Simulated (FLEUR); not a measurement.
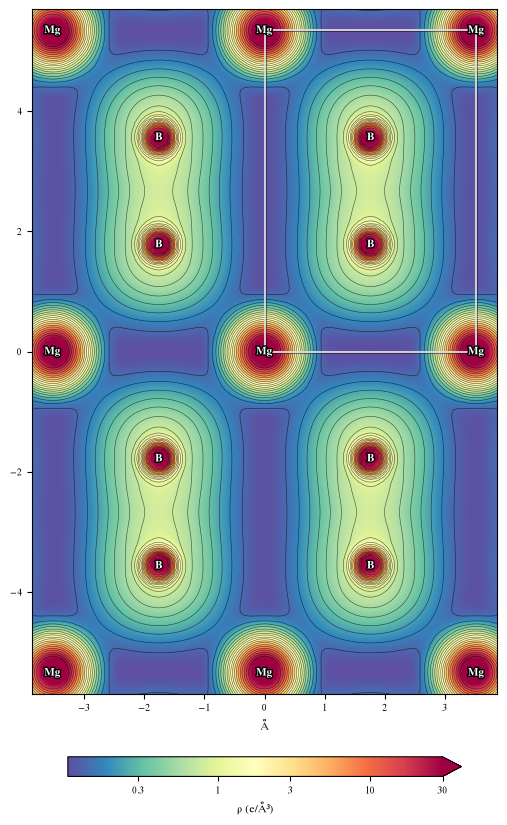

The picture shows: MgB₂. Total electron density on the (110) plane of the conventional cell.

Space group P6/mmm.

These are results of FLEUR Kohn-Sham DFT of a periodic cell, PBE, all-electron in FLEUR, not measurements.

```
CELL_PARAMETERS angstrom
3.08500 0.00000 0.00000
-1.54250 2.67169 0.00000
0.00000 0.00000 3.52300
ATOMIC_POSITIONS crystal
Mg 0.00000 0.00000 0.00000
B 0.66667 0.33333 0.50000
B 0.33333 0.66667 0.50000
```

### Describe what can be read from this map.

The section cuts through Mg and B sites.
B–B (1.78 Å): the density is about 0.83 e/Å³ at the midpoint.
Mg–B (2.51 Å): ρ is about 0.21 e/Å³ halfway.
Between the atoms the lowest density in this plane is 0.1 e/Å³.

Run time: the PBE single point behind this (3 atoms in its input) took 87 s of wall time on one thread of Arm Neoverse V1. Command: `inpgen -f crystal.txt -profile fastHighL; fleur_MPI`. The host was shared with other jobs.
